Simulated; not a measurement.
# Single-point calculation of C

The run: single-point calculation of C (slab, 8 atoms in the cell). Method and program: DFT PBE, scalar-relativistic, plane waves, PAW, no spin polarisation.

The structure derives from an entry of the Crystallography Open Database. It belongs to a series of runs on one base structure; here: clean surface. Figures and captions count atoms from 1; the log counts them from 0 in places.

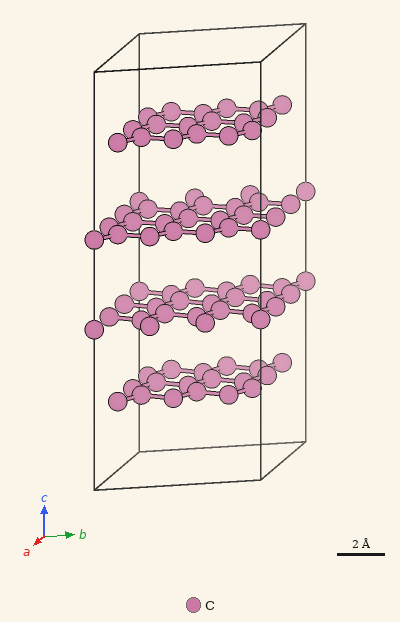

Figure 1. The structure as given in the input (ball-and-stick view of the 3 × 3 repeat of the cell, with the vacuum cut short, seen slightly off an axis). Near neighbours in the crystal (not all of them lie inside the picture): C has 3 C at 1.42 Å.

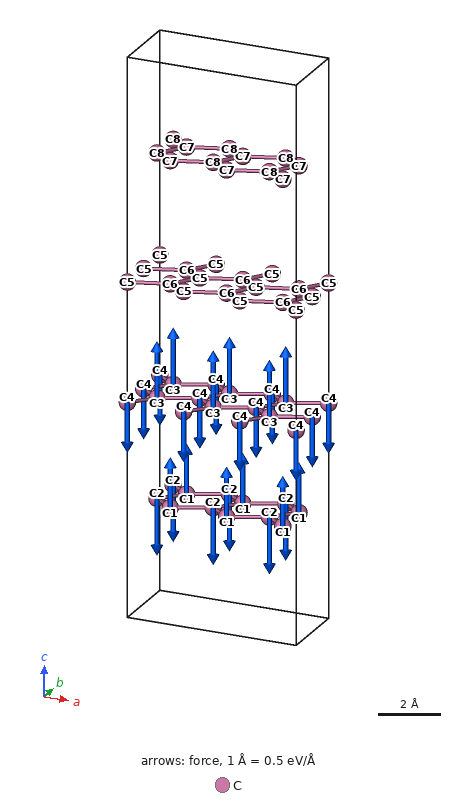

Figure 2. Forces on the atoms as blue arrows (ball-and-stick view of the 3 × 2 repeat of the cell, with the vacuum cut short, seen slightly off an axis; atoms are numbered from 1 in the order of the input); the smallest are left out. The largest act on C2 (0.94 eV/Å); C3 (0.94 eV/Å); C1, C4 (0.83 eV/Å). The geometry is not a stationary point of this energy.

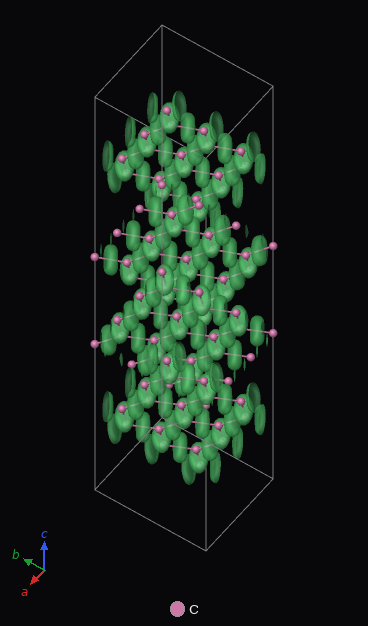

Figure 3. Isosurface of the ELF at 0.8 (green), seen at an oblique angle. Core shells and regions of very low density are left out. Sticks mark near contacts. Counts are for one cell; the picture repeats the cell along the surface. Profiles from the grid: C–C (1.42 Å): the ELF peaks at about 0.95 between the atoms (localised, shared-pair bonding). The fields are those of the smooth PAW valence density.

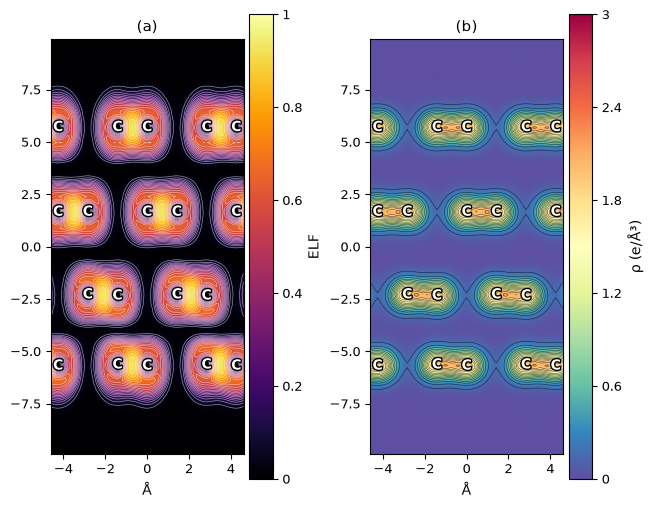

Figure 4. (a) electron localisation function; (b) valence charge density (pseudo) on the (110) plane of the calculation cell, a cut from vacuum to vacuum. The plane passes through C nuclei. C–C (1.42 Å): the density is about 2 e/Å³ at the midpoint; the ELF peaks at about 0.95 between the atoms, which marks a covalent bond. The density dies away to nearly zero in the vacuum.

These pictures come from the run below.

## Input file
```yaml
crystal:
  lattice:
    - [2.45605269, 0.0, 0.0]
    - [-1.22802635, 2.12700403, 0.0]
    - [0.0, 0.0, 30.0945848745]
  atoms:
    - { symbol: C, position: [0.6666666679, 0.3333333334, 0.3322856933] }
    - { symbol: C, position: [0.3333333334, 0.6666666655, 0.3340651567] }
    - { symbol: C, position: [0.3333333334, 0.6666666655, 0.4435020798] }
    - { symbol: C, position: [0.0, 0.0, 0.4452815431] }
    - { symbol: C, position: [0.0, 0.0, 0.5764551318] }
    - { symbol: C, position: [0.6666666679, 0.3333333334, 0.576468275] }
    - { symbol: C, position: [0.6666666679, 0.3333333334, 0.7108520485] }
    - { symbol: C, position: [0.3333333334, 0.6666666655, 0.7108576949] }
basis:
  ecutwfc: 600.0
  fft_grid_basis: typed
kpoints:
  mp_grid: { grid: [48, 48, 1] }
hamiltonian:
  xc: pbe
scf:
  occupations: { method: gaussian, width: 0.1 }
output:
  forces: true
  eigenvalues: true
  band_densities:
    - { e_range: [-2.0, -1.0] }
    - { e_range: [-1.0, -0.5] }
    - { e_range: [-0.5, -0.25] }
    - { e_range: [-0.25, 0.0] }
    - { e_range: [0.0, 0.25] }
    - { e_range: [0.25, 0.5] }
    - { e_range: [0.5, 1.0] }
    - { e_range: [1.0, 1.5] }
  band_residual_tolerance: 1.0e-05
  write_potential: true
  elf: true
  write_density: true
  volumetric_format: npy
efield:
  axis: 3
  dipole_correction: true
  ramp_width: 0.04
checkpoint:
  read: start.run
  write: ck
  compress: false
  write_wavefunctions: false
  write_every: 100000
```

Run as:
```bash
dft run input.yaml --threads 1 --pin off --max-ram 2211MiB --backend cpu --events-out ev --progress --plain --runs-dir out
```

## Log
```
Engine: dft, x86_64-unknown-linux-gnu
Pseudopotentials: kind: paw
Pseudopotential: C, paw, valence charge 4, recommended cutoff 420 eV (normal), C.paw
Functional definition: PBE
  parameter kappa = 0.804
  parameter beta = 0.06672455060314922
  exchange = pbe_x(kappa = kappa, mu = beta*pi^2/3)
  correlation = pbe_c(beta = beta)
Crystal: 8 atoms, lattice volume = 157.215 Å³
Basis set: ecut = 600 eV, 5185 PW (Γ), exchange–correlation on 40×40×486 points (8 copies of the dense FFT grid, shifted against one another)
Bands: 24, of which v1, the nominal top of the filled ones, is band 16 counted from 1 (15 counted from 0)
Symmetry: 6 space group operations
Space group: P3m1 (ITA 156), of the structure as read, at distance tolerance 5.4e-5 Å
k-points: 217 of 2304 (time reversal used)
Non-local potential: C, projectors of the file, l = 0: 2, l = 1: 2, l = 2: 1
PAW form: soft (Blöchl's): semilocal exchange-correlation on the pseudo side does not see the compensation charge
PAW one-centre angular grid: C, 110 points (default); XC on 64 Gauss nodes
Initial density: read from a saved state, or passed on in memory by an earlier SCF of this step, an earlier step, the calling program or the single point that the run made first
Stability of the state it starts from, as read at its close in the unpolarized treatment: not read negative (Ritz values of 1 − χ₀K, real part plus size of imaginary part, from 0.96 to 1.0, by its mixing steps under the symmetry group of the SCF that read it)
Initial wavefunctions: pseudopotential atomic-orbital guess
Functional: x = pbe(κ = 0.804, μ = 0.2195149727645171), c = pbe(β = 0.06672455060314922)
iter 1 solved again at ethr=3.81e-7 eV; its pass at ethr=3.10e-3 eV (dr2=1.22e-4 eV) is discarded
SCF iter   1: F=—  HF=-2007.484715 eV  |F-HF|=—  |Δ(HF+E_count)|=         —  Δρ=3.59e-5  dr2=1.48e-5  ethr=3.81e-7  p=0.001 e·Å  D=1.31e-3 V/Å  ΔV_dip=-0.04 eV  dr2_dipole=2.92e-6  V_vac-E_F(+/−)=4.21/4.25 eV  ⟨swp⟩=3.8  Hψ=46082  notcnv=0
efield: sawtooth ramp at fractional position 0.9800 (handed on by an earlier solve), width 0.0400; the density the first Hamiltonian is built on has a dipole p = 0.001 e·Å; the dipole correction subtracts the counter field D = 1.31e-3 V/Å, which shifts the + side's vacuum level by -0.04 eV against the − side's; the planar-averaged density in the ramp window peaks in size at 2.0e-8 e/Å³
preconditioner: auto → none  [metal: Δε(μ)=0.099 eV  Ē_g=15.110 eV  σ=0.100 eV  W_gap=0.42  n_scr=20 (ndim 8)  ℏωp=16.8 eV  f_vac=0.519  D(μ)=0.04/eV (n_scr^D=0)]
SCF iter   2: F=—  HF=-2007.484814 eV  |F-HF|=—  |Δ(HF+E_count)|=   9.84e-5  Δρ=3.66e-5  dr2=2.11e-5  ethr=4.63e-8  p=0.000 e·Å  D=1.58e-5 V/Å  ΔV_dip=-0.00 eV  dr2_dipole=1.04e-5  V_vac-E_F(+/−)=4.23/4.23 eV  ⟨swp⟩=2.3  Hψ=8095  notcnv=0
SCF iter   3: F=—  HF=-2007.484809 eV  |F-HF|=—  |Δ(HF+E_count)|=   4.69e-6  Δρ=1.80e-5  dr2=2.64e-6  ethr=4.63e-8  p=0.001 e·Å  D=1.16e-3 V/Å  ΔV_dip=-0.03 eV  dr2_dipole=1.56e-6  V_vac-E_F(+/−)=4.22/4.25 eV  ⟨swp⟩=2.0  Hψ=6931  notcnv=0
SCF iter   4: F=—  HF=-2007.484809 eV  |F-HF|=—  |Δ(HF+E_count)|=   5.00e-7  Δρ=8.83e-6  dr2=2.88e-7  ethr=8.27e-9  p=0.001 e·Å  D=8.22e-4 V/Å  ΔV_dip=-0.02 eV  dr2_dipole=3.15e-10  V_vac-E_F(+/−)=4.22/4.24 eV  ⟨swp⟩=2.0  Hψ=6664  notcnv=0
SCF iter   5: F=-2007.484809 eV  HF=-2007.484809 eV  |F-HF|=2.11e-8  |Δ(HF+E_count)|=   1.51e-8  Δρ=4.12e-6  dr2=2.50e-8  ethr=3.13e-10  p=0.001 e·Å  D=8.26e-4 V/Å  ΔV_dip=-0.02 eV  dr2_dipole=8.43e-16  V_vac-E_F(+/−)=4.22/4.24 eV  ⟨swp⟩=25.2  Hψ=50655  notcnv=0
SCF 1 converged in 5 iterations: F = -2007.484809 eV  dr2 = 2.50e-8
  greatest PAW one-centre occupation: 0.675 electrons in one spin orbital (limit 2), on the C atom at site 1 (counted from 0), in its partial waves of l = 0
WARN: The output density's exchange-correlation potential varies sharply where the density is thin. Do not read a vacuum level from v_tot or v_xc, or from such a field of the output density. On a cell that repeats whose density bears no net charge and no dipole along the vacuum's axis use v_es (v_loc + v_h of the components); under efield.dipole_correction with no amplitude use v_es + v_field, which holds any external_charges[].barrier, or the levels of the report's work_function block, which leave it out; under a non-zero efield.amplitude the vacuum is tilted and has no level; on a cell that repeats and bears such a dipole with no correction it is tilted too, and efield.dipole_correction with no amplitude gives each side of its ramp a level where efield: is served; in a cell that repeats whose density bears a net charge (total_charge, or a fill off its count) it is curved and has none; of a slab under crystal.periodic whose density bears no net charge use v_es, which has a level on each side, short of where the two are joined; of another it falls or rises all the way out and has none; of a slab beside external_charges read slab_vacuum_level instead, which it has where they leave it neutral. The grid or the basis barely resolves most such structure, and the values can differ between equally converged runs; as a rule a tighter scf.convergence.dr2_threshold does not remove it. Where the density itself ripples (under the LDA too) a higher basis.ecutwfc lessens it. The files hold the spikes' plane waves up to the density's cutoff. Files: v_tot_of_output_density and the like, and their columns of v_z.tsv (output.write_potential); v_xc_of_output_density and the like, and their columns of v_comp_z.tsv (output.write_potential_components). Measured: with its Gaussian average of σ = 0.25 Å subtracted twice, the exchange-correlation potential is over 0.1 eV at 9 of the grid points where the equally averaged density (valence and model cores) is under 1e-3 e/Å³, and 0.121 eV at the most among them, at an averaged density of 1.3e-9 e/Å³. See output.write_potential in the manual, Limitations
SCF converged after 5 iterations
Free energy (F): -2007.484809 eV
Harris-Foulkes:  -2007.484809 eV  (|F-HF|=2.11e-8)
Internal energy: -2007.484626 eV  (E = F + TS)
E sigma→0 (E₀):  -2007.484717 eV
Entropy (-TS):   -0.000182 eV (-0.023 meV/atom)
Fermi energy:    0.815973 eV
Dipole field:    D = 0.000826 V/Å  (p = 0.000717 e·Å, saw-weighted, corrected)
Work function:   Φ+ = 4.2194 eV   Φ− = 4.2442 eV
Levels:          The Fermi level and band energies are counted from a zero that moves with the ramp; work functions are not
--- Per-component energies (eV) ---
  E_band       = -267.676494
  E_kinetic    = 729.268306
  E_local      = -24494.174132  (includes V_loc(G=0)·N_el)
  E_nonlocal   = 219.339105
  E_hartree    = 11904.379021
  E_xc         = -384.497910
  E_vxc        = -476.048431  (∫ρ·V_xc dr)
  E_paw        = -795.066644  (= ΣΔE_a)
  E_vpaw       = -54.803097  (= ΣTr[D̂ρ^β])
  E_aug_tail   = 0.000011  (compensation charges beyond the density's cutoff)
  E_efield     = 0.000000  (sawtooth field / dipole correction)
  E_vefield    = -0.012899  (∫n·V_field dr)
  E_ewald      = 10813.267616
  E_smearing   = -0.000182  (= −TS)
  E_closure    = -0.000000  (closes the sum)
  Σ components = -2007.484809   (vs F -2007.484809, Δ=0.00e0)
--- Forces (eV/Å), atoms counted from 1 ---
  atom   1  C      0.00000000     0.00000000     0.82886963
  atom   2  C     -0.00000000    -0.00000000    -0.94377815
  atom   3  C      0.00000000     0.00000000     0.93672636
  atom   4  C     -0.00000000    -0.00000000    -0.83217808
  atom   5  C      0.00000000     0.00000000     0.00609962
  atom   6  C     -0.00000000    -0.00000000    -0.00312102
  atom   7  C      0.00000000     0.00000000     0.00580529
  atom   8  C      0.00000000    -0.00000000     0.00162162
  max |Σ_I F_I| component: 4.53e-5 eV/Å
--- Band table (eV; the first three rows and the last of 217) ---
  k-point 0: bands = ["-18.8676", "-18.8081", "-18.7790", "-18.7102", "-7.3924", "-7.0366", "-6.7248", "-6.3279", "-2.2199", "-2.2199", "-2.2164", "-2.2164", "-2.1964", "-2.1964", "-2.1853", "-2.1853", "4.1138", "4.3479", "4.8761", "5.3986", "5.7899", "6.5666", "7.0001", "8.2152"]
  k-point 1: bands = ["-18.8572", "-18.7978", "-18.7687", "-18.7000", "-7.3798", "-7.0241", "-6.7124", "-6.3157", "-2.2628", "-2.2593", "-2.2428", "-2.2397", "-2.2393", "-2.2281", "-2.2196", "-2.2081", "4.1275", "4.3618", "4.8897", "5.4127", "5.8036", "6.5799", "7.0138", "8.2279"]
  k-point 2: bands = ["-18.8260", "-18.7668", "-18.7377", "-18.6691", "-7.3422", "-6.9867", "-6.6755", "-6.2794", "-2.3899", "-2.3863", "-2.3678", "-2.3546", "-2.3103", "-2.3067", "-2.2876", "-2.2751", "4.1685", "4.4034", "4.9306", "5.4553", "5.8446", "6.6198", "7.0549", "8.2657"]
  k-point 216: bands = ["-11.8551", "-11.8230", "-11.8200", "-11.8161", "-11.8065", "-11.8014", "-11.7994", "-11.7577", "-9.8336", "-9.8303", "-9.8126", "-9.8081", "0.4229", "0.6925", "0.7248", "0.8057", "0.8214", "0.9197", "0.9283", "1.1928", "11.3090", "11.3473", "11.3527", "11.4161"]
--- Band densities, each state counted as filled ---
  window                                       electrons  max residual (eV)  cut levels
  e_range: [-2, -1]                             0.776042             3.5e-9           0
  e_range: [-1, -0.5]                           0.166667             3.3e-9           0
  e_range: [-0.5, -0.25]                        0.043403             3.3e-9           0
  e_range: [-0.25, 0]                           0.015625             3.5e-9           0
  e_range: [0, 0.25]                            0.015625             2.3e-7           0
  e_range: [0.25, 0.5]                          0.032986             3.4e-6           0
  e_range: [0.5, 1]                             0.192708             3.0e-6           0
  e_range: [1, 1.5]                             0.458333             3.2e-6           0
```

## File band_densities.tsv
```
# window	n_electrons	max_residual_ev	n_cut_levels
# fermi_ev = 0.815973
# range_zeros_ev = 0.815973
# range_zeros_ev: from where a range's energies are measured, in spin up and in spin down where the run solves two channels
e_range_-2_-1	0.776042	3.507e-9	0
e_range_-1_-0.5	0.166667	3.322e-9	0
e_range_-0.5_-0.25	0.043403	3.341e-9	0
e_range_-0.25_0	0.015625	3.549e-9	0
e_range_0_0.25	0.015625	2.304e-7	0
e_range_0.25_0.5	0.032986	3.367e-6	0
e_range_0.5_1	0.192708	2.956e-6	0
e_range_1_1.5	0.458333	3.233e-6	0
```

## Key numbers

| quantity | value |
| --- | --- |
| outcome | converged |
| electrons treated | 32 |
| free energy | −2007.4848 eV |
| work function, top face | 4.22 eV |
| work function, bottom face | 4.24 eV |
| Fermi energy | 0.816 eV |
| gap on the k-point mesh | none (metallic) |
| work function (upper face) | 4.22 eV |
| largest force (length of the vector) | 0.944 eV/Å |
| hardware | 1 thread of Intel Xeon (Granite Rapids), 32 GiB of memory available, shared host |
| wall time | 79 s |
| peak memory | 1.3 GiB |

## Notes

Warnings of the run: the exchange-correlation potential is rough where the density is thin.
